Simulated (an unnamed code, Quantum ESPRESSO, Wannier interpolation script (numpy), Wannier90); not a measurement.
# Berry curvature and Hall response of FeNi, part 3 of 3

Aim: the intrinsic anomalous Hall and Nernst conductivities of FeNi, and how far they are converged.

Quantum ESPRESSO and Wannier90; PBE, plane waves, spinors with spin–orbit coupling; Wannier interpolation.

So far. Step 2 (Self-consistent run): The run ends ferromagnetic, in the typed pattern.

### 9. Berry-phase sums

Level of this step: Wannier interpolation of PBE plane-wave DFT on spinors with spin-orbit coupling, PseudoDojo norm-conserving fully relativistic potentials; rigid bands, intrinsic parts; majority spin along the axis (Wannier interpolation script (numpy)).

Now the model is summed over the zone. Several meshes show the convergence; the finer ones use the symmetry of the state to skip equivalent points.

A script takes Wannier90's subspace and gauge as they are, with no iterations of its own, and reads the exact spin matrices. Pairs of states closer than 0.02 eV are damped in the spin and orbital sums (the key broadening serves the optics alone). Meshes are rounded to multiples of the Wannier mesh, and the results are averaged over the point group, which imposes its zeros and equalities. Vectors are given as (σ_yz, σ_zx, σ_xy). The axis is that of the majority spin, which the programs print as a positive magnetization (up less down electrons); the magnetic moment of electrons points against their spin, so papers that count along it give the other sign.

The input, berry.in:

```
seed = w
model = wannier90
reduce_mesh = true
fermi_energy = 18.00524
temperature = 300
threads = 4
electrons = 18
moments = 0.000 0.000 2.785  0.000 0.000 0.711
meshes = 30 30 24  65 65 52  95 95 76
outer_window = 9.05 69.99
frozen_window = 9.05 21.01
broadening = 0.05
plane = -0.5 -0.0 -0.5  1 0 0  0 0 1
plane_points = 61
node_window = 0.2
node_mesh = 14
```

Launch:

```
> python berry.py berry.in
```

The program printed:

```text
Wannier interpolation of Berry-phase quantities

 bands 74, functions 36, k-points 100 (5 5 4), neighbours 6
 states in the outer window: 64 to 73; frozen: 20 to 24
 subspace: Omega_I = 18.6380 A^2 [...]; least singular value of the projections 2.64e-01; [...]; share on the trial orbitals 0.9797
 total spread 24.1410 A^2
   n      centre (A)                     spread (A^2)
   1   -0.3545   -0.4506    0.0295     0.7856
   2   -0.4146    0.4470    0.0374     0.8017
   3    0.4009    0.3698   -0.0387     0.7690
   4   -0.1054   -0.1805   -0.5636     0.7864
   5   -0.3894    0.4155    0.1902     0.8418
   6   -0.0519   -0.5535    0.1086     0.7924
[...]
sums are averaged over 16 operations of the point group (8 with time reversal)
 Fermi level of the model for 18 electrons at 300 K: 18.0636 eV (+58 meV from the typed one)
 model ready after 10 s

 anomalous Hall conductivity at the Fermi level (S/cm)
   mesh            T = 0: yz          zx          xy    |  T: yz          zx          xy       seconds   points summed
   30   30   24          0.0         0.0        -0.6  |         0.0         0.0      -118.1      13.6     21600
   65   65   52          0.0         0.0      -161.7  |         0.0         0.0      -147.5      12.7     19600
   95   95   76          0.0         0.0      -175.9  |         0.0         0.0      -170.5      33.9     55000
 mesh 30 30 24: spin Hall z:xy x:yz y:zx     126.8     234.0     197.2; orbital    1254.8    1800.3    1534.2; Nernst   0.000   0.000  -0.650
 mesh 65 65 52: spin Hall z:xy x:yz y:zx     108.7     283.1     177.9; orbital    1240.7    1834.4    1525.4; Nernst   0.000   0.000   0.009
 mesh 95 95 76: spin Hall z:xy x:yz y:zx     109.2     260.7     181.3; orbital    1241.8    1821.7    1525.8; Nernst   0.000   0.000  -0.132
 largest part removed by the averaging on the shifted mesh 30 30 24 (noise of model and mesh): ahc 12, shc 70, ohc 55

 at the Fermi level, T = 300 K: states below 18.000, density of states 1.337 /eV a cell
 anomalous Nernst conductivity yz zx xy (A/(m K)):     0.000     0.000    -0.132
 plasma energies xx yy zz (eV):    6.532    6.532    6.180
 spin moment of the model (muB):    0.000    0.000    3.364
 orbital moment about the atoms (muB):   0.0000   0.0000   0.1083
 spin Hall conductivity ((hbar/e) S/cm); rows current, columns field
   x         0.0        0.0        0.0
             0.0        0.0      260.7
             0.0     -181.3        0.0
   y         0.0        0.0     -260.7
             0.0        0.0        0.0
           181.3        0.0        0.0
   z         0.0      109.2        0.0
          -109.2        0.0        0.0
             0.0        0.0        0.0
 orbital (atom-centred) Hall conductivity ((hbar/e) S/cm); rows current, columns field
   x         0.0        0.0        0.0
             0.0        0.0     1821.7
             0.0    -1525.8        0.0
   y         0.0        0.0    -1821.7
             0.0        0.0        0.0
          1525.8        0.0        0.0
   z         0.0     1241.8        0.0
         -1241.8        0.0        0.0
             0.0        0.0        0.0
[...]
curvature map on 61 x 61 points: largest |Omega| x y z (A^2)        4.3      514.3      239.2

 touching points of neighbouring bands within 0.2 eV: 7 found (5 s; the search isn't exhaustive)
    k (fractional)              lower band  E-EF (eV)  Chern number
  -0.4931  -0.4940   0.2317       15      -0.164 line or unresolved
   0.1371  -0.4339  -0.0012       17      -0.070 line or unresolved
   0.4501  -0.1668   0.0007       17       0.158 line or unresolved
   0.2058   0.2054  -0.1523       18      -0.111 line or unresolved
   0.2311   0.2303   0.1006       18       0.053 line or unresolved
   0.2115  -0.2108  -0.1414       18      -0.069 line or unresolved
   0.1956  -0.1972   0.1716       18      -0.163 line or unresolved

 done after 79 s
```

It took 80 s on 4 threads of Intel Xeon 6975P-C (Granite Rapids), shared host; peak memory 0.46 GiB.

Counting electrons on the dense mesh moves the Fermi energy by +58 meV from the typed one; the mesh and smearing of the self-consistent run and the miss of the model all enter. All sums of the script use the moved value.

The model follows the run's bands within 1.5 eV of the Fermi energy to 19 meV r.m.s. and 174 meV at worst, inside the 50 and 400 meV that were set as limits.

On the meshes from coarse to fine the Hall conductivity along the spin axis at 300 K reads -118, -147 and -171 S/cm. The last step changes it by about 14 %, so the sum is not converged.

On the meshes from coarse to fine the spin Hall component z:xy at 300 K reads 127, 109 and 109 (hbar/e) S/cm. The last step changes it by under 1 %.

T = 300 K, mesh [95, 95, 76]. Table of anomalous Hall conductivity, xy by shift of the Fermi energy, zero at the neutral filling:

| shift of the Fermi energy (eV) | anomalous Hall conductivity, xy (S/cm) |
| --- | --- |
| -1.50 | -55.8 |
| -1.25 | 58.4 |
| -1.00 | -3007 |
| -0.75 | -893 |
| -0.50 | -856 |
| -0.25 | -294 |
| 0.00 | -170 |
| 0.25 | -86.7 |
| 0.50 | 183 |
| 0.75 | 505 |
| 1.00 | -99.8 |
| 1.25 | 336 |
| 1.50 | 16.4 |

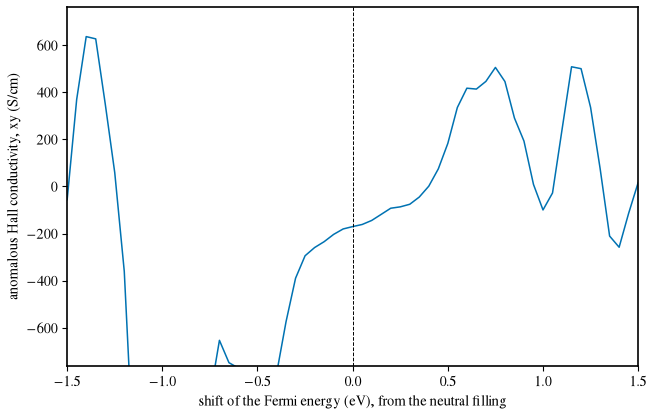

Anomalous Hall conductivity, xy against shift of the Fermi energy.

T = 300 K, mesh [95, 95, 76]. Table of spin Hall conductivity, z:xy by shift of the Fermi energy, zero at the neutral filling:

| shift of the Fermi energy (eV) | spin Hall conductivity, z:xy ((hbar/e) S/cm) |
| --- | --- |
| -1.4 | 27.7 |
| -1.2 | 566 |
| -1.0 | 852 |
| -0.8 | 632 |
| -0.6 | 301 |
| -0.4 | 114 |
| -0.2 | 145 |
| 0.0 | 109 |
| 0.2 | 84.3 |
| 0.4 | 79.4 |
| 0.6 | 207 |
| 0.8 | 361 |
| 1.0 | -2.8 |
| 1.2 | 258 |
| 1.4 | -61.3 |

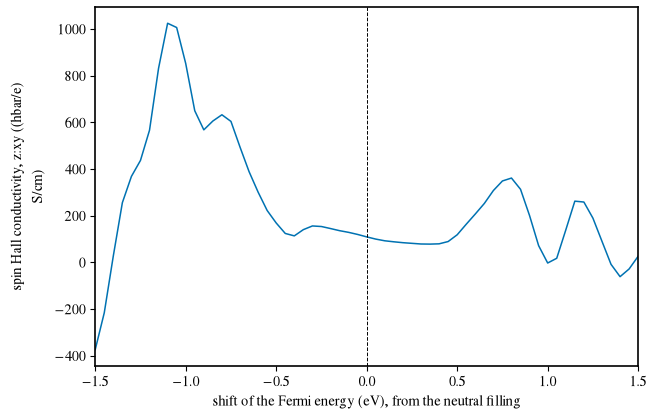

Spin Hall conductivity, z:xy against shift of the Fermi energy.

The orbital current is built from atom-centred L of all projected shells; its size, and at times its sign, hang on that choice and on the model.

T = 300 K, mesh [95, 95, 76]. Orbital Hall conductivity, z:xy against shift of the Fermi energy, zero at the neutral filling:

| shift of the Fermi energy (eV) | orbital Hall conductivity, z:xy ((hbar/e) S/cm) |
| --- | --- |
| -1.4 | 3362 |
| -1.2 | 3297 |
| -1.0 | 2017 |
| -0.8 | 1017 |
| -0.6 | 206 |
| -0.4 | 800 |
| -0.2 | 983 |
| 0.0 | 1242 |
| 0.2 | 1399 |
| 0.4 | 1536 |
| 0.6 | 1962 |
| 0.8 | 1918 |
| 1.0 | 1561 |
| 1.2 | 1171 |
| 1.4 | 1031 |

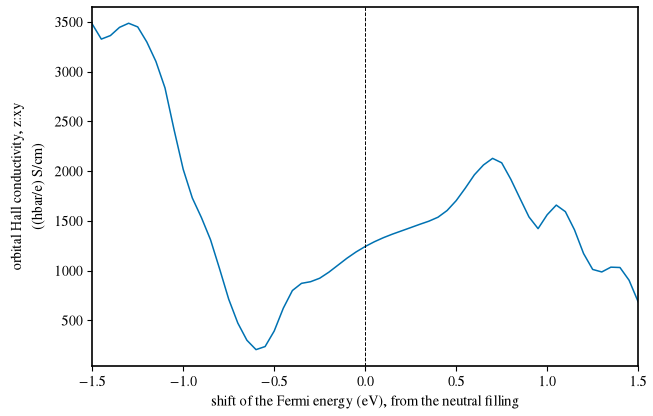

Orbital Hall conductivity, z:xy against shift of the Fermi energy.

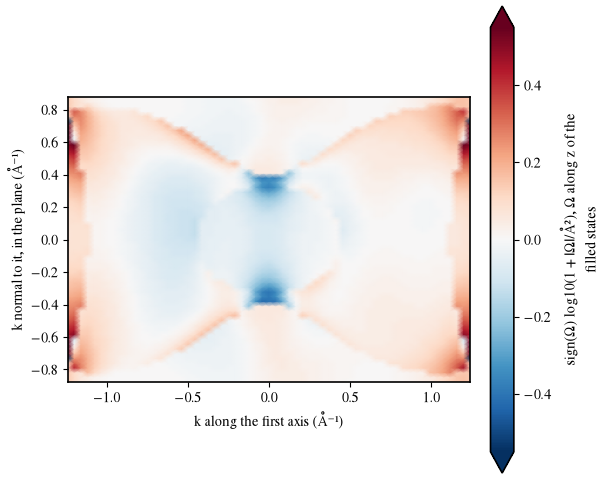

Sign(Ω) log10(1 + |Ω|/Å²), Ω along z of the filled states over k along [1.0, 0.0, 0.0] and k along [0.0, 0.0, 1.0].

Touching points found near the Fermi energy:

| k1 | k2 | k3 | lower band of the model | E - EF (eV) | Chern number (0: line or unresolved) |
| --- | --- | --- | --- | --- | --- |
| -0.4931 | -0.494 | 0.2317 | 15 | -0.164 | 0 |
| 0.1371 | -0.4339 | -0.0012 | 17 | -0.07 | 0 |
| 0.4501 | -0.1668 | 7.00e-4 | 17 | 0.158 | 0 |
| 0.2058 | 0.2054 | -0.1523 | 18 | -0.111 | 0 |
| 0.2311 | 0.2303 | 0.1006 | 18 | 0.053 | 0 |
| 0.2115 | -0.2108 | -0.1414 | 18 | -0.069 | 0 |
| 0.1956 | -0.1972 | 0.1716 | 18 | -0.163 | 0 |

Lorentzian half width 0.05 eV; sound only where both levels lie in the frozen window. The interband conductivity by photon energy:

| photon energy (eV) | Re xx = Re yy (S/cm) | Re zz (S/cm) | Re xy (S/cm) | Im xy (S/cm) |
| --- | --- | --- | --- | --- |
| 0.00 | 1401 | 3691 | -154 | 0 |
| 1.00 | 4711 | 3622 | -171 | -2 |
| 2.00 | 6204 | 6367 | -17 | -111 |
| 3.00 | 5615 | 5502 | -49 | -114 |
| 4.00 | 4538 | 3714 | 76 | -109 |
| 5.00 | 3926 | 4065 | 80 | -67 |
| 6.00 | 3610 | 3242 | 106 | 10 |

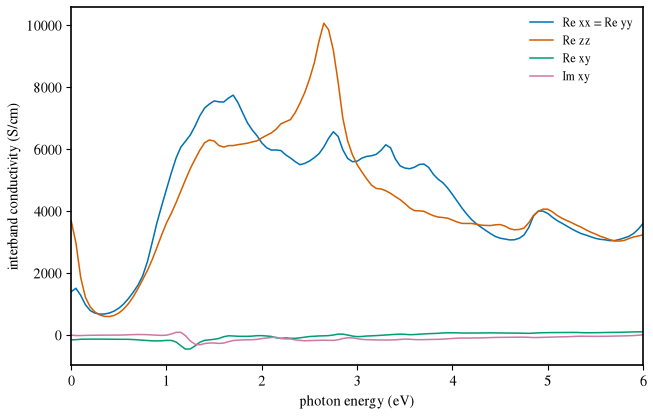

Interband conductivity, plotted against photon energy.

### 10. Spin Hall conductivity by postw90

postw90 gives one component by its own formula, as a check of size and sign.

The input, w.win:

```
(the same file with)
berry = true
berry_task = shc
shc_method = qiao
berry_kmesh = 25 25 20
shc_alpha = 1
shc_beta = 2
shc_gamma = 3
kubo_adpt_smr = false
kubo_smr_fixed_en_width = 0.05
fermi_energy_min = 17.0052
fermi_energy_max = 19.0052
fermi_energy_step = 0.1
```

Launch:

```
> OMP_NUM_THREADS=1 mpirun -n 4 postw90.x w > shc.out
```

The program printed:

```text
[excerpt: banners, tables of k-points and intermediate centres left out]
                                    SYSTEM
                                    ------
                              Lattice Vectors (Ang)
                    a_1     2.533000   0.000000   0.000000
                    a_2     0.000000   2.533000   0.000000
                    a_3     0.000000   0.000000   3.582000
                   Unit Cell Volume:      22.98243  (Ang^3)
                        Reciprocal-Space Vectors (Ang^-1)
                    b_1     2.480531   0.000000   0.000000
                    b_2     0.000000   2.480531   0.000000
                    b_3     0.000000   0.000000   1.754100
 *----------------------------------------------------------------------------*
 |   Site       Fractional Coordinate          Cartesian Coordinate (Ang)     |
 +----------------------------------------------------------------------------+
 | fe   1   0.00000   0.00000   0.00000   |    0.00000   0.00000   0.00000    |
 | ni   1   0.50000   0.50000   0.50000   |    1.26650   1.26650   1.79100    |
 *----------------------------------------------------------------------------*
 *-------------------------------- POSTW90 -----------------------------------*
 |  Number of Wannier Functions               :                36             |
 |  Number of electrons per state             :                 1             |
 |  Scissor shift applied to conduction bands :             0.000             |
 |  Number of valence bands                   :       not defined             |
 |  Fermi energy     :      21 steps from   17.005 to   19.005 eV             |
 |  Output verbosity (1=low, 5=high)          :                 1             |
 |  Timing Level (1=low, 5=high)              :                 1             |
[... cut ...]
 +----------------------------------------------------------------------------+
 | Completeness relation is fully satisfied [Eq. (B1), PRB 56, 12847 (1997)]  |
 +----------------------------------------------------------------------------+
 |                  b_k Vectors (Ang^-1) and Weights (Ang^2)                  |
 |                  ----------------------------------------                  |
 |            No.         b_k(x)      b_k(y)      b_k(z)        w_b           |
 |            ---        --------------------------------     --------        |
 +----------------------------------------------------------------------------+
 |                           b_k Directions (Ang^-1)                          |
 |                           -----------------------                          |
 |            No.           x           y           z                         |
 |            ---        --------------------------------                     |
 +----------------------------------------------------------------------------+
 Reading restart information from file w.chk :
 written on   at 19:28:11 ... done
 Reading overlaps from w.mmn in get_AA_R
 Reading spin matrices from w.spn in get_SS_R : Created
 Reading spin matrices from w.spn in get_SHC_R : Created
 Reading overlaps from w.mmn in get_SHC_R
 Properties calculated in module  b e r r y
   * Spin Hall Conductivity
     Qiao's SHC (Phys.Rev.B 98.214402)
     Fermi energy scan
 Calculation started
 Interpolation grid: 25 25 20
 Using fixed smearing
       fixed smearing width    0.050 eV
 Output data files related to Spin Hall conductivity:
   * w-shc-fermiscan.dat
 All done: postw90 exiting
```

T = 0 K, mesh [25, 25, 20]. Table of spin Hall conductivity, z:xy by shift of the Fermi energy, zero at the Fermi energy typed for the model:

| shift of the Fermi energy (eV) | spin Hall conductivity, z:xy ((hbar/e) S/cm) |
| --- | --- |
| -1.000 | 679 |
| -0.900 | 515 |
| -0.800 | 662 |
| -0.700 | 437 |
| -0.600 | 467 |
| -0.500 | 128 |
| -0.400 | 168 |
| -0.300 | 115 |
| -0.200 | 96.4 |
| -0.100 | 134 |
| 0.000 | 69.5 |
| 0.100 | 67 |
| 0.200 | 58.9 |
| 0.300 | 74.1 |
| 0.400 | 63.9 |
| 0.500 | 62.2 |
| 0.600 | 154 |
| 0.700 | 193 |
| 0.800 | 296 |
| 0.900 | 259 |
| 1.000 | 54.3 |

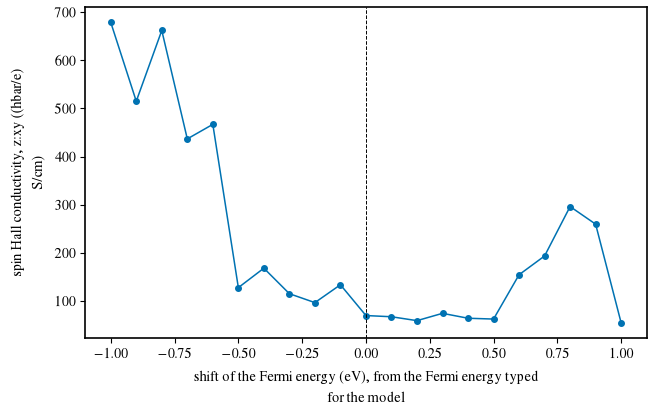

Spin Hall conductivity, z:xy, plotted against shift of the Fermi energy.

The scan is centred on the Fermi energy typed for the model. At zero temperature and on this coarse mesh it is a rough check: at zero shift it gives 69.5, and the dense sum at 300 K gave 109 for this component, at a Fermi energy moved by +58 meV. The two also damp close pairs of states differently (0.05 and 0.02 eV), which matters where spin–orbit splittings are that small.

### 11. What came out

| Quantity | Value |
| --- | --- |
| state | ferromagnetic |
| anomalous Hall conductivity at 300 K (yz, zx, xy) | 0, 0, -171 S/cm |
| anomalous Nernst conductivity at 300 K | 0, 0, -0.13 A/(m K), in doubt |
| spin Hall conductivity z:xy (spin:current,field) at 300 K | 109 (hbar/e) S/cm |
| Wannier functions | 36, miss along the path 19 meV r.m.s. near the Fermi energy |

In words: At 300 K the intrinsic Hall conductivity along the spin axis is -171 S/cm (in doubt, see below). The spin Hall conductivity z:xy is 109 (hbar/e) S/cm (in doubt, see below). In doubt: the Hall value (not converged in the mesh), the Nernst value (not converged in the mesh) and the spin Hall value (on the coarsest mesh the averaging over the point group removed a part that isn't small against it). A shift of the Fermi energy by ±0.1 eV moves the largest component between -204 and -144 S/cm. The curvature is concentrated in small spots (up to 239 Å² on the map), which is why the sums need dense meshes. In the results only the spin Hall component with the spin along the moments is given; where spin–orbit splittings are small, it also hangs on the damping of close pairs (0.02 eV here). Only the intrinsic part is computed; wherever there are carriers, scattering adds side-jump and skew parts of either sign. The typed magnetic state was kept; it was not shown to be the lowest, and a real sample may order otherwise.

[Logs and program files are shortened in this print: banners, set-up blocks, solver, clock and traceback lines can be left out without a mark of their own.]

[Logs are printed without paths, hosts, clocks, repeated set-up lines and the standing remarks that a program may print on its own settings, such as how far it seeks lower states.]

[Hosts, paths, dates, database ids (printed as entryN), source tags and the programs' standing remarks are cut or masked in the printed files.]

[Where a cell is said to come from a database of computed structures, the database is the Materials Project.]

[Lattice constants of own cells that a recipe calls measured were typed without a cited source.]

[This study's Quantum ESPRESSO runs used version 7.5.]
